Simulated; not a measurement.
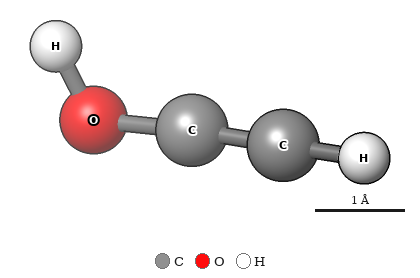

Figure 1. The structure as given in the input (ball-and-stick view, seen at an oblique angle). Bond lengths as drawn: C–C 1.20 Å, C–H 1.06 Å, C–O 1.30 Å and H–O 0.96 Å.

# Single-point calculation of C2H2O

The run: single-point calculation of C2H2O. Method and program: RKS PBE0-D4/def2-TZVPP.

The geometry comes from this level: PBE0-D4/def2-TZVP.

**The input**
```yaml
crystal:
  periodic: [false, false, false]
  atoms:
    - {symbol: C, position_ang: [-1.018056, 0.026350, -0.432120]}
    - {symbol: C, position_ang: [0.020039, -0.069723, 0.157530]}
    - {symbol: O, position_ang: [1.108008, -0.198780, 0.859471]}
    - {symbol: H, position_ang: [-1.935710, 0.113604, -0.960262]}
    - {symbol: H, position_ang: [1.875619, 0.054948, 0.333881]}
basis:
  gaussian: {orbitals: def2-TZVPP}
hamiltonian: {xc: pbe0, dispersion: d4}
output: {orbitals: {seedname: orbitals}}
```

Command:
```bash
dft run in.yaml --threads 4 --pin off --events-out ev --progress --plain --max-ram 10444MiB
```

**Log**
```
Functional definition: PBE0
  name "PBE0"
  cite "Adamo & Barone, J. Chem. Phys. 110, 6158 (1999) doi:10.1063/1.478522"
  cite "Perdew, Burke & Ernzerhof, Phys. Rev. Lett. 77, 3865 (1996) doi:10.1103/PhysRevLett.77.3865"
  parent pbe
  parameter a = 0.25
  parameter kappa = 0.804
  parameter beta = 0.06672455060314922
  exchange = (1 - a)*pbe_x(kappa = kappa, mu = beta*pi^2/3) + a*exact_x
  correlation = pbe_c(beta = beta)
629 factors; their error is unknown
mean field evaluation 1: about -4142.8689 eV, gradient 4.9e1 eV
mean field evaluation 2: about -4142.5369 eV, gradient 4.9e1 eV
mean field evaluation 4: about -4147.7948 eV, gradient 3.3e0 eV
mean field evaluation 8: about -4147.8159 eV, gradient 2.0e-2 eV
mean field evaluation 16: about -4147.8301 eV, gradient 1.0e-5 eV
mean field -4147.83009044 eV, -152.4299443235 hartree, gradient 1.0e-5 eV, S^2 0.000000; 0 other end points of the search recorded, 0 dependent functions left out
reference -4147.83011282 eV, -152.4299451459 hartree; 11, 11 occupied and 110, 110 virtual orbitals, 629 factors
Total energy: -4147.87112227 eV, -152.4314522153 hartree
```

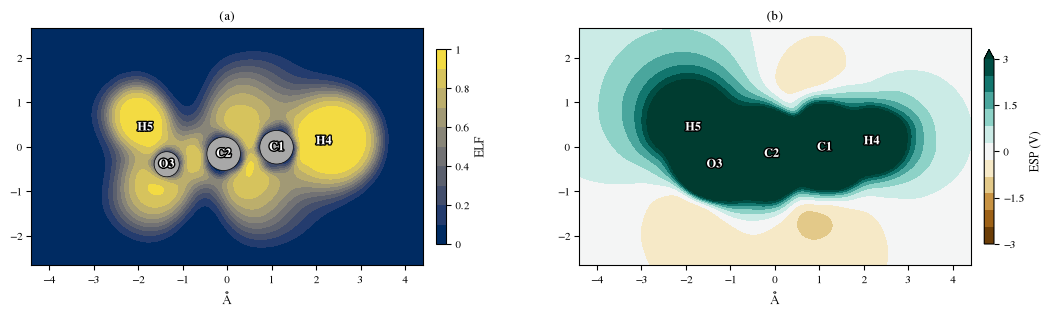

Figure 2. (a) electron localisation function; (b) electrostatic potential on the molecular plane. Grey discs, where drawn, cover atomic cores. Atoms in the plane: C, O and H. C–C (1.20 Å): the ELF peaks at about 0.80 between the atoms (a double or triple bond). O–H (0.96 Å): the ELF climbs to about 1 towards the hydrogen, as it does in any bond to H (a covalent bond by its length).

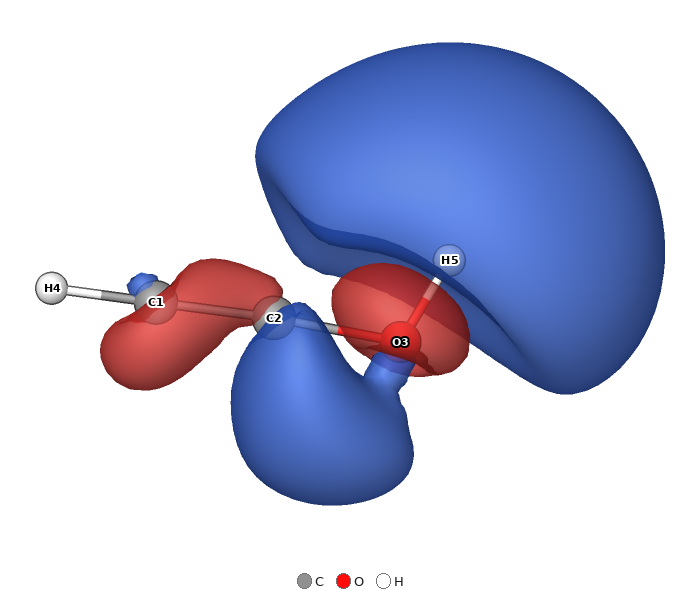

Figure 3. The LUMO at ±0.08 Å⁻³ᐟ² (red and blue are the two phases), seen face on. Its weight (Hirshfeld) is mainly on H5 (55 %), O3 (20 %) and C2 (15 %); it is symmetric in the molecular plane (σ or in-plane lone-pair type). Its energy is 0.41 eV.

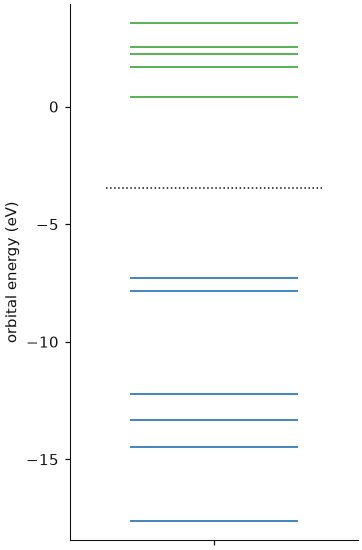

Figure 4. Orbital energies near the frontier; the dotted line parts filled from empty levels, and levels within 0.02 eV of each other stand side by side. Highest filled −7.29 eV, lowest empty 0.41 eV, 7.70 eV apart.

**Results in brief**

```csv
quantity,value
outcome,converged
total energy,−4147.8711 eV
mean-field energy,−4147.8301 eV
dispersion energy,−0.0410 eV
SCF solution under orbital rotations,stable
HOMO,−7.29 eV
LUMO,0.41 eV
hardware,"4 threads of Arm Neoverse V2, 23 GiB of memory available, shared host"
peak memory,0.15 GiB
```

Timing: the PBE0-D4/def2-TZVPP single point behind this (5 atoms in its input) took 0.45 s of wall time on 4 threads of Arm Neoverse V2. The machine was shared, so the time is rough. The program was a development build.
